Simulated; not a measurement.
# CrO2: which magnetic order is lowest

Wanted: the moments of CrO2 and the energy of each order that was tried.

Main program and level: unnamed code; PBE with U = 4.55 eV on Cr d; plane-wave spin-polarised DFT, collinear, default PAW files, self-consistent single point.

### 1. Set-up

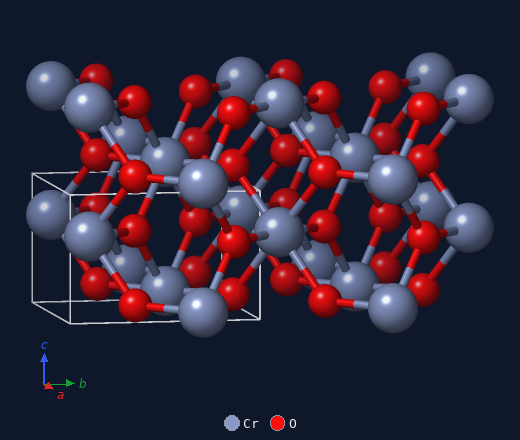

The starting structure, seen slightly off an axis (chromium light blue, oxygen red). 2×2×2 cells are drawn. Some periodic images of atoms are drawn too.

### 2. Run 1 (ferro ++)

The first start has every moment pointing the same way.

The input, input.yaml:

```yaml
crystal:
  lattice:
    - [4.4713430006, 0.0, 0.0]
    - [0.0, 4.4713430006, 0.0]
    - [0.0, 0.0, 2.995176]
  atoms:
    - { symbol: Cr, position: [0.0, 0.5, 0.2384505], spin: 3.0 }
    - { symbol: Cr, position: [0.5, 0.0, 0.7615495], spin: 3.0 }
    - { symbol: O, position: [0.701707, 0.201707, 0.2536235] }
    - { symbol: O, position: [0.298293, 0.798293, 0.2536235] }
    - { symbol: O, position: [0.201707, 0.298293, 0.7463765] }
    - { symbol: O, position: [0.798293, 0.701707, 0.7463765] }
magnetization:
  spin_polarized: true
kpoints:
  mp_grid: { grid: [6, 6, 10] }
hamiltonian:
  xc: pbe
  hubbard:
    sites: [{ species: Cr, l: d, u_eff: 4.55 }]
    projectors: ortho-atomic
scf:
  occupations: { method: fermi_dirac, width: 0.1 }
checkpoint:
  write: ground.run
  compress: false
  write_wavefunctions: false
  write_every: 100000
```

Run with:

```console
> dft run input.yaml --threads 4 --pin off --max-ram 8192MiB --backend cpu --events-out ev --progress --plain --runs-dir out
```

Numbers of over 12 decimals in the logs are rounded to 6 here.

The log of the run:

```text
Engine: dft, aarch64-unknown-linux-gnu
Pseudopotentials: kind: paw
Pseudopotential: Cr, paw, valence charge 14, recommended cutoff 420 eV (normal), Cr.paw
Pseudopotential: O, paw, valence charge 6, recommended cutoff 420 eV (normal), O.paw
Functional definition: PBE
  parameter kappa = 0.804
  parameter beta = 0.066725
  exchange = pbe_x(kappa = kappa, mu = beta*pi^2/3)
  correlation = pbe_c(beta = beta)
Crystal: 6 atoms, lattice volume = 59.882 Å³
Basis set: ecut = 420 eV, 1179 PW (Γ)
Bands: 35, of which v1, the nominal top of the filled ones, is band 26 counted from 1 (25 counted from 0)
Symmetry: 8 space group operations
Space group: P-421m (ITA 113), of the structure as read, at distance tolerance 3.9e-5 Å
Magnetic group: BNS 113.267 (UNI 927), of the structure as read, at distance tolerance 3.9e-5 Å
k-points: 60 of 360 (time reversal used)
Non-local potential: Cr, projectors of the file, l = 0: 3, l = 1: 2, l = 2: 3, l = 3: 1
Non-local potential: O, projectors of the file, l = 0: 2, l = 1: 2, l = 2: 1
PAW form: soft (Blöchl's): semilocal exchange-correlation on the pseudo side does not see the compensation charge
PAW one-centre angular grid: Cr, 590 points (default); XC on 64 Gauss nodes
PAW one-centre angular grid: O, 110 points (default); XC on 64 Gauss nodes
Initial density: superposition of atomic densities (chi_scale 0.1, normalization cell, long waves kept (reshape's long-wave potential 0.00 eV rms))
Starting moments: Σ|m| = 6 μB on 2 of 6 sites
Initial wavefunctions: pseudopotential atomic-orbital guess
Functional: x = pbe(κ = 0.804, μ = 0.219515), c = pbe(β = 0.066725)
SCF iter   1: F=—  HF=-9017.052800 eV  |F-HF|=—  |Δ(HF+E_count)|=         —  Δρ=6.89e-2 (↑6.89e-2 ↓6.30e-2)  dr2=3.74e0  dr2_m=1.50e0  M=4.000 μB ∫|m|=6.287 μB  β_m=0.30  ethr=3.10e-3  ⟨swp⟩=5.0  Hψ=13446  notcnv=0
preconditioner: auto → Kerker (q_TF=auto, 2.665 Å⁻¹)  [metal: Δε(μ)=0.028 eV  Ē_g=11.222 eV  σ=0.100 eV  W_gap=0.07  n_scr=18 (ndim 8)  ℏωp=28.8 eV  f_vac=0.000  D(μ)=1.58/eV (n_scr^D=10)]
spin=Collinear: Kerker preconditioning applied to the charge; magnetization (m = ρ↑ − ρ↓) channel mixes plain (no charge-response kernel on spin).
SCF iter   2: F=—  HF=-9017.981089 eV  |F-HF|=—  |Δ(HF+E_count)|=   9.28e-1  Δρ=4.10e-2 (↑4.10e-2 ↓4.09e-2)  dr2=5.45e-1  dr2_m=7.06e-1  M=4.003 μB ∫|m|=6.659 μB  β_m=0.30  ethr=3.10e-3  ⟨swp⟩=2.6  Hψ=7668  notcnv=0  defer=69
SCF iter   3: F=—  HF=-9018.656292 eV  |F-HF|=—  |Δ(HF+E_count)|=   6.75e-1  Δρ=3.07e-2 (↑3.07e-2 ↓2.83e-2)  dr2=2.00e-1  dr2_m=3.80e-1  M=4.002 μB ∫|m|=6.740 μB  β_m=0.30  ethr=1.05e-3  ⟨swp⟩=2.0  Hψ=5226  notcnv=0  defer=69
SCF iter   4: F=—  HF=-9019.031551 eV  |F-HF|=—  |Δ(HF+E_count)|=   3.75e-1  Δρ=2.14e-2 (↑2.14e-2 ↓1.83e-2)  dr2=3.29e-2  dr2_m=2.08e-1  M=4.001 μB ∫|m|=6.809 μB  β_m=1.00  ethr=3.84e-4  ⟨swp⟩=2.0  Hψ=8058  notcnv=0  defer=73
SCF iter   5: F=—  HF=-9019.306355 eV  |F-HF|=—  |Δ(HF+E_count)|=   2.75e-1  Δρ=4.08e-3 (↑4.08e-3 ↓3.03e-3)  dr2=6.87e-3  dr2_m=4.65e-3  M=4.000 μB ∫|m|=6.903 μB  β_m=1.00  ethr=6.32e-5  ⟨swp⟩=2.0  Hψ=8437  notcnv=0  defer=74
SCF iter   6: F=—  HF=-9019.402014 eV  |F-HF|=—  |Δ(HF+E_count)|=   9.57e-2  Δρ=2.34e-3 (↑2.34e-3 ↓1.44e-3)  dr2=3.21e-3  dr2_m=8.35e-4  M=4.000 μB ∫|m|=6.918 μB  β_m=1.00  ethr=1.32e-5  ⟨swp⟩=2.1  Hψ=6818  notcnv=0  defer=69
SCF iter   7: F=—  HF=-9019.461006 eV  |F-HF|=—  |Δ(HF+E_count)|=   5.90e-2  Δρ=1.68e-3 (↑1.68e-3 ↓7.00e-4)  dr2=1.33e-3  dr2_m=5.04e-4  M=4.000 μB ∫|m|=6.894 μB  β_m=0.30  ethr=6.18e-6  ⟨swp⟩=2.0  Hψ=7415  notcnv=0  defer=69
SCF iter   8: F=—  HF=-9019.496401 eV  |F-HF|=—  |Δ(HF+E_count)|=   3.54e-2  Δρ=1.44e-3 (↑1.44e-3 ↓1.28e-3)  dr2=1.02e-4  dr2_m=9.67e-4  M=4.000 μB ∫|m|=6.874 μB  β_m=0.30  ethr=2.56e-6  ⟨swp⟩=2.0  Hψ=6364  notcnv=0  defer=69
SCF iter   9: F=—  HF=-9019.518174 eV  |F-HF|=—  |Δ(HF+E_count)|=   2.18e-2  Δρ=1.91e-3 (↑1.91e-3 ↓1.26e-3)  dr2=3.03e-4  dr2_m=1.36e-3  M=4.000 μB ∫|m|=6.852 μB  β_m=0.30  ethr=1.96e-7  ⟨swp⟩=2.0  Hψ=7518  notcnv=0  defer=69
SCF iter  10: F=—  HF=-9019.531650 eV  |F-HF|=—  |Δ(HF+E_count)|=   1.35e-2  Δρ=1.97e-3 (↑1.97e-3 ↓1.21e-3)  dr2=2.01e-4  dr2_m=1.37e-3  M=4.000 μB ∫|m|=6.837 μB  β_m=0.30  ethr=1.96e-7  ⟨swp⟩=2.0  Hψ=6954  notcnv=0  defer=69
[...]
SCF iter  12: F=—  HF=-9019.545231 eV  |F-HF|=—  |Δ(HF+E_count)|=   5.28e-3  Δρ=1.55e-3 (↑1.19e-3 ↓1.55e-3)  dr2=1.20e-4  dr2_m=1.02e-3  M=4.000 μB ∫|m|=6.817 μB  β_m=0.30  ethr=5.01e-8  ⟨swp⟩=2.0  Hψ=7149  notcnv=0  defer=69
SCF iter  13: F=—  HF=-9019.548646 eV  |F-HF|=—  |Δ(HF+E_count)|=   3.41e-3  Δρ=1.71e-3 (↑1.71e-3 ↓1.00e-3)  dr2=2.25e-4  dr2_m=1.01e-3  M=4.000 μB ∫|m|=6.800 μB  β_m=0.30  ethr=5.01e-8  ⟨swp⟩=2.0  Hψ=7329  notcnv=0  defer=69
SCF iter  14: F=—  HF=-9019.550839 eV  |F-HF|=—  |Δ(HF+E_count)|=   2.19e-3  Δρ=1.27e-3 (↑1.27e-3 ↓1.07e-3)  dr2=1.51e-5  dr2_m=7.54e-4  M=4.000 μB ∫|m|=6.794 μB  β_m=0.30  ethr=5.01e-8  ⟨swp⟩=2.0  Hψ=7321  notcnv=0  defer=69
SCF iter  15: F=—  HF=-9019.552311 eV  |F-HF|=—  |Δ(HF+E_count)|=   1.47e-3  Δρ=1.31e-3 (↑1.31e-3 ↓8.24e-4)  dr2=1.01e-4  dr2_m=6.24e-4  M=4.000 μB ∫|m|=6.784 μB  β_m=0.30  ethr=2.91e-8  ⟨swp⟩=2.0  Hψ=7036  notcnv=0  defer=69
Mixer restart at iter 15: flushing history
spin-set hold released at iteration 15 (site moments' squared step at or under half its running peak, from the soft ceiling on): the magnetisation degrees of freedom join the quasi-Newton model from the next iteration; the mixer history was flushed
SCF iter  16: F=—  HF=-9019.553271 eV  |F-HF|=—  |Δ(HF+E_count)|=   9.60e-4  Δρ=1.08e-3 (↑1.08e-3 ↓7.55e-4)  dr2=2.73e-5  dr2_m=4.55e-4  M=4.000 μB ∫|m|=6.780 μB  β_m=0.56  ethr=2.91e-8  ⟨swp⟩=2.1  Hψ=7123  notcnv=0  defer=69
SCF iter  17: F=—  HF=-9019.555159 eV  |F-HF|=—  |Δ(HF+E_count)|=   1.89e-3  Δρ=9.25e-4 (↑9.25e-4 ↓1.22e-4)  dr2=3.71e-4  dr2_m=1.40e-4  M=4.000 μB ∫|m|=6.752 μB  β_m=0.56  ethr=2.91e-8  ⟨swp⟩=3.0  Hψ=8321  notcnv=0  defer=69
SCF iter  18: F=—  HF=-9019.555260 eV  |F-HF|=—  |Δ(HF+E_count)|=   1.01e-4  Δρ=1.55e-4 (↑1.55e-4 ↓1.49e-4)  dr2=1.22e-5  dr2_m=7.05e-6  M=4.000 μB ∫|m|=6.747 μB  β_m=0.78  ethr=2.91e-8  ⟨swp⟩=2.3  Hψ=7839  notcnv=0  defer=69
SCF iter  19: F=—  HF=-9019.555276 eV  |F-HF|=—  |Δ(HF+E_count)|=   1.65e-5  Δρ=3.29e-5 (↑3.29e-5 ↓3.06e-5)  dr2=5.05e-7  dr2_m=4.03e-7  M=4.000 μB ∫|m|=6.745 μB  β_m=0.89  ethr=2.35e-8  ⟨swp⟩=2.0  Hψ=6568  notcnv=0  defer=69
SCF iter  20: F=-9019.555277 eV  HF=-9019.555277 eV  |F-HF|=5.22e-8  |Δ(HF+E_count)|=   9.21e-7  Δρ=8.67e-6 (↑8.67e-6 ↓5.58e-6)  dr2=5.01e-8  dr2_m=1.40e-8  M=4.000 μB ∫|m|=6.744 μB  ethr=1.92e-10  ⟨swp⟩=1.0  Hψ=11861  notcnv=0
SCF 1 converged in 20 iterations: F = -9019.555277 eV  dr2 = 5.01e-8
  greatest PAW one-centre occupation: 1.000 electrons in one spin orbital (limit 2), on the Cr atom at site 1 (counted from 0), in its partial waves of l = 0
SCF converged after 20 iterations
Magnetization: 4.0000 μB (28.0000 up, 24.0000 down)
Absolute magnetization: 6.7445 μB (∫|ρ↑−ρ↓|, with the PAW one-centre terms)
Spin contamination: 0.7983 ħ² per cell (⟨S²⟩ above its minimum at these occupations)
Per-site moments (μB) at R_I (Å): [(2.129707, 0.778298), (2.129707, 0.778298), (-0.308149, 0.778298), (-0.308149, 0.778298), (-0.308149, 0.778298), (-0.308149, 0.778298)]
Free energy (F): -9019.555277 eV
Harris-Foulkes:  -9019.555277 eV  (|F-HF|=5.22e-8)
Internal energy: -9019.507606 eV  (E = F + TS)
E sigma→0 (E₀):  -9019.531442 eV
Entropy (-TS):   -0.047671 eV (-7.945 meV/atom)
Fermi energy:    9.497827 eV
--- Per-component energies (eV) ---
  E_band       = -543.539311
  E_kinetic    = 1373.297466
  E_local      = -4502.390754  (includes V_loc(G=0)·N_el)
  E_nonlocal   = 346.713235
  E_hartree    = 1792.006845
  E_xc         = -570.635865
  E_vxc        = -727.703530  (∫ρ·V_xc dr)
  E_hubbard    = 6.346806  (on-site DFT+U / exact-exchange correction)
  E_vhub       = -6.604558  (the Hubbard potential's part of the band-sum identity)
  E_paw        = -3017.290859  (= ΣΔE_a)
  E_vpaw       = -610.870133  (= ΣTr[D̂ρ^β])
  E_aug_tail   = 0.010720  (compensation charges beyond the density's cutoff)
  E_ewald      = -4447.565201
  E_smearing   = -0.047671  (= −TS)
  E_closure    = 0.000000  (closes the sum)
  Σ components = -9019.555277   (vs F -9019.555277, Δ=0.00e0)
Occupation matrices written to <dir>
```

Elapsed: 14 s, on 4 threads of Arm Neoverse V1, shared host; peak memory 0.52 GiB; 54 s of CPU time.

Reading the cycles: dr2 is the Hartree energy of the density residual (eV), the measure of convergence; HF is the Harris–Foulkes estimate of the energy, which meets the free energy F at convergence.

Site moment by atom:

```
atom  site moment (μB)
 Cr1              2.13
 Cr2              2.13
  O3             -0.31
  O4             -0.31
  O5             -0.31
  O6             -0.31
```

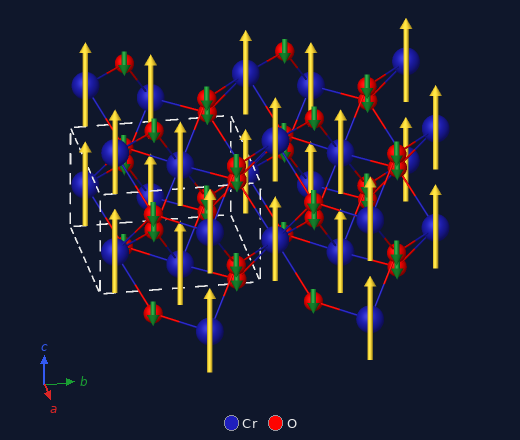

Site moment as arrows, the longest 2.13 μB. Up and down stand for the sign. Arrows give size and sign along the axis of quantisation, drawn up and down the page. Each arrow also spans its atom, so small moments look longer than they are. The two directions have two colours. 2×2×2 cells are drawn. Some periodic images of atoms are drawn too.

The run ends ferromagnetic, with moments up to 2.13 μB.

### 3. Run 2 (antiferro q=(0,0,1/2) +−−+)

Wavevectors q are in fractions of the reciprocal vectors of the first cell as typed.

Now an order with opposed moments, at the same cutoff and smearing.

The shells start from the occupation matrices of the lowest run so far, in the hope that the orders share one orbital state.

The cell is doubled to 12 atoms to hold this order.

The input, input.yaml:

```yaml
crystal:
  lattice:
    - [4.4713430006, 0.0, 0.0]
    - [0.0, 4.4713430006, 0.0]
    - [0.0, 0.0, 5.990352]
  atoms:
    - { symbol: Cr, position: [0.0, 0.5, 0.11922525], spin: 3.0 }
    - { symbol: Cr, position: [0.0, 0.5, 0.61922525], spin: -3.0 }
    - { symbol: Cr, position: [0.5, 0.0, 0.38077475], spin: -3.0 }
    - { symbol: Cr, position: [0.5, 0.0, 0.88077475], spin: 3.0 }
    - { symbol: O, position: [0.701707, 0.201707, 0.12681175] }
    - { symbol: O, position: [0.701707, 0.201707, 0.62681175] }
    - { symbol: O, position: [0.298293, 0.798293, 0.12681175] }
    - { symbol: O, position: [0.298293, 0.798293, 0.62681175] }
    - { symbol: O, position: [0.201707, 0.298293, 0.37318825] }
    - { symbol: O, position: [0.201707, 0.298293, 0.87318825] }
    - { symbol: O, position: [0.798293, 0.701707, 0.37318825] }
    - { symbol: O, position: [0.798293, 0.701707, 0.87318825] }
magnetization:
  spin_polarized: true
kpoints:
  mp_grid: { grid: [6, 6, 5] }
hamiltonian:
  xc: pbe
  hubbard:
    occupation_matrices:
      a0_more:
        matrix:
          - [0.8104, 0.0, 0.0, 0.0, 0.2605]
          - [0.0, 0.6483, 0.2634, 0.0, 0.0]
          - [0.0, 0.2634, 0.6483, 0.0, 0.0]
          - [0.0, 0.0, 0.0, 0.7521, 0.0]
          - [0.2605, 0.0, 0.0, 0.0, 0.588]
      a0_less:
        matrix:
          - [0.1285, 0.0, 0.0, 0.0, -0.0935]
          - [0.0, 0.1749, -0.0788, 0.0, 0.0]
          - [0.0, -0.0788, 0.1749, 0.0, 0.0]
          - [0.0, 0.0, 0.0, 0.1048, 0.0]
          - [-0.0935, 0.0, 0.0, 0.0, 0.2111]
      a1_more:
        matrix:
          - [0.8104, 0.0, 0.0, 0.0, -0.2605]
          - [0.0, 0.6483, -0.2634, 0.0, 0.0]
          - [0.0, -0.2634, 0.6483, 0.0, 0.0]
          - [0.0, 0.0, 0.0, 0.7521, 0.0]
          - [-0.2605, 0.0, 0.0, 0.0, 0.588]
      a1_less:
        matrix:
          - [0.1285, 0.0, 0.0, 0.0, 0.0935]
          - [0.0, 0.1749, 0.0788, 0.0, 0.0]
          - [0.0, 0.0788, 0.1749, 0.0, 0.0]
          - [0.0, 0.0, 0.0, 0.1048, 0.0]
          - [0.0935, 0.0, 0.0, 0.0, 0.2111]
    sites:
      - { site: 0, l: d, u_eff: 4.55, starting_ns: [{ spin: up, occupation_matrix: a0_more }, { spin: down, occupation_matrix: a0_less }] }
      - { site: 1, l: d, u_eff: 4.55, starting_ns: [{ spin: up, occupation_matrix: a0_less }, { spin: down, occupation_matrix: a0_more }] }
      - { site: 2, l: d, u_eff: 4.55, starting_ns: [{ spin: up, occupation_matrix: a1_less }, { spin: down, occupation_matrix: a1_more }] }
      - { site: 3, l: d, u_eff: 4.55, starting_ns: [{ spin: up, occupation_matrix: a1_more }, { spin: down, occupation_matrix: a1_less }] }
    projectors: ortho-atomic
scf:
  occupations: { method: fermi_dirac, width: 0.1 }
  lower_state_search: "off"
checkpoint:
  write: ground.run
  compress: false
  write_wavefunctions: false
  write_every: 100000
```

The log of the run:

```text
[...]
Crystal: 12 atoms, lattice volume = 119.765 Å³
Basis set: ecut = 420 eV, 2381 PW (Γ)
Bands: 70, of which v1, the nominal top of the filled ones, is band 52 counted from 1 (51 counted from 0)
Symmetry: 8 space group operations
[...]
k-points: 30 of 180 (time reversal used)
[...]
Starting moments: Σ|m| = 12 μB on 4 of 12 sites
Starting magnetic order: antiferromagnet; a translation exchanges its spin sublattices: spin-degenerate at every k-point
[...]
the translation (0, 0, 0.5) carries every atom to within crystal.symmetry.tolerance of an atom of its element with the starting moment reversed, but both spin channels are solved: the dense FFT box has an odd point count along it
SCF iter   1: F=—  HF=-18037.053305 eV  |F-HF|=—  |Δ(HF+E_count)|=         —  Δρ=7.81e-2 (↑7.81e-2 ↓7.81e-2)  dr2=1.41e1  dr2_m=3.38e0  M=0.000 μB ∫|m|=10.689 μB  β_m=0.30  ethr=3.10e-3  ⟨swp⟩=4.5  Hψ=12432  notcnv=0  defer=120
[...]
SCF iter   6: F=—  HF=-18038.268579 eV  |F-HF|=—  |Δ(HF+E_count)|=   5.37e-2  Δρ=3.20e-3 (↑3.20e-3 ↓3.20e-3)  dr2=5.42e-3  dr2_m=9.86e-3  M=-0.000 μB ∫|m|=12.169 μB  β_m=0.30  ethr=8.62e-6  ⟨swp⟩=2.1  Hψ=7092  notcnv=0  defer=636
[...]
spin-set hold released at iteration 6 (site moments contracting): the magnetisation degrees of freedom join the quasi-Newton model from the next iteration; the mixer history was flushed
SCF iter   7: F=—  HF=-18038.295536 eV  |F-HF|=—  |Δ(HF+E_count)|=   2.70e-2  Δρ=2.72e-3 (↑2.72e-3 ↓2.72e-3)  dr2=3.67e-3  dr2_m=7.29e-3  M=-0.000 μB ∫|m|=12.162 μB  β_m=0.65  ethr=5.21e-6  ⟨swp⟩=2.1  Hψ=5094  notcnv=0  defer=626
[...]
SCF iter  16: F=-18038.336425 eV  HF=-18038.336425 eV  |F-HF|=5.27e-8  |Δ(HF+E_count)|=   7.88e-9  Δρ=5.49e-6 (↑3.71e-6 ↓5.49e-6)  dr2=8.54e-8  dr2_m=2.39e-9  M=0.000 μB ∫|m|=12.021 μB  ethr=9.62e-11  ⟨swp⟩=2.0  Hψ=7523  notcnv=0
SCF 1 converged in 16 iterations: F = -18038.336425 eV  dr2 = 8.54e-8
[...]
SCF converged after 16 iterations
Magnetization: 0.0000 μB (52.0000 up, 52.0000 down)
Absolute magnetization: 12.0338 μB (∫|ρ↑−ρ↓|, with the PAW one-centre terms)
[...]
Per-site moments (μB) at R_I (Å): [(2.027234, 0.778298), (-2.027239, 0.778298), (-2.027239, 0.778298), (2.027234, 0.778298), (-0.190737, 0.778298), (0.190745, 0.778298), (-0.190737, 0.778298), (0.190745, 0.778298), (0.190745, 0.778298), (-0.190737, 0.778298), (0.190745, 0.778298), (-0.190737, 0.778298)]
Free energy (F): -18038.336425 eV
[...]
Internal energy: -18038.247762 eV  (E = F + TS)
E sigma→0 (E₀):  -18038.292094 eV
Entropy (-TS):   -0.088663 eV (-7.389 meV/atom)
Fermi energy:    9.288159 eV
[...]
--- Specified on-site occupations, and those of the state reported ---
  electrons in the specified blocks: 16.9652 specified, 16.8937 found
  site 3 (l=d) ↑: largest change of an orbital's occupation 0.0849; electrons 3.4471 specified, 3.3612 found; spectral distance 0.0943
[...]
site 1 (l=d) ↓: largest change of an orbital's occupation 0.0849; electrons 3.4471 specified, 3.3612 found; spectral distance 0.0943
[...]
Occupation matrices written to <dir>
```

Run time: 24 s. Hardware: 4 threads; peak memory 0.78 GiB; 95 s of CPU time.

Site moment by atom:

```
atom  site moment (μB)
 Cr1              2.03
 Cr2             -2.03
 Cr3             -2.03
 Cr4              2.03
  O5             -0.19
  O6              0.19
  O7             -0.19
  O8              0.19
  O9              0.19
 O10             -0.19
 O11              0.19
 O12             -0.19
```

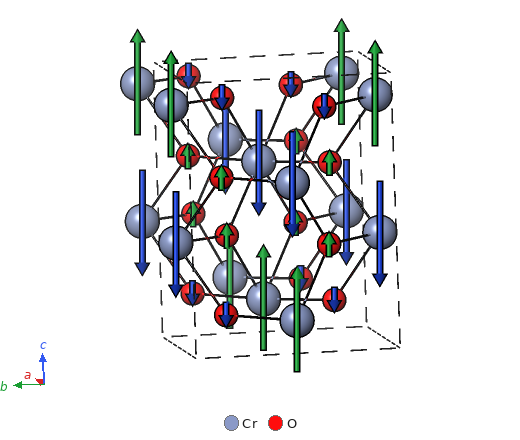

Site moment as arrows, the longest 2.03 μB. Up and down stand for the sign. Arrows give size and sign along the axis of quantisation, drawn up and down the page. Each arrow also spans its atom, so small moments look longer than they are. The two directions have two colours. 2×1×1 cells are drawn. Some periodic images of atoms are drawn too.

The program warns that the typed orbital occupations were not kept in this run.

The run ends antiferromagnetic, with moments up to 2.03 μB, 64.5 meV an atom above the first run in free energy.

(Continued in part 2 of 2.)

[Logs and program files are shortened in this print: banners, set-up blocks, solver, clock and traceback lines can be left out without a mark of their own.]

[Logs are printed without paths, hosts, clocks, repeated set-up lines and the standing remarks that a program may print on its own settings, such as how far it seeks lower states.]

[Hosts, paths, dates, database ids (printed as entryN), source tags and the programs' standing remarks are cut or masked in the printed files.]

[Where a cell is said to come from a database of computed structures, the database is the Materials Project.]
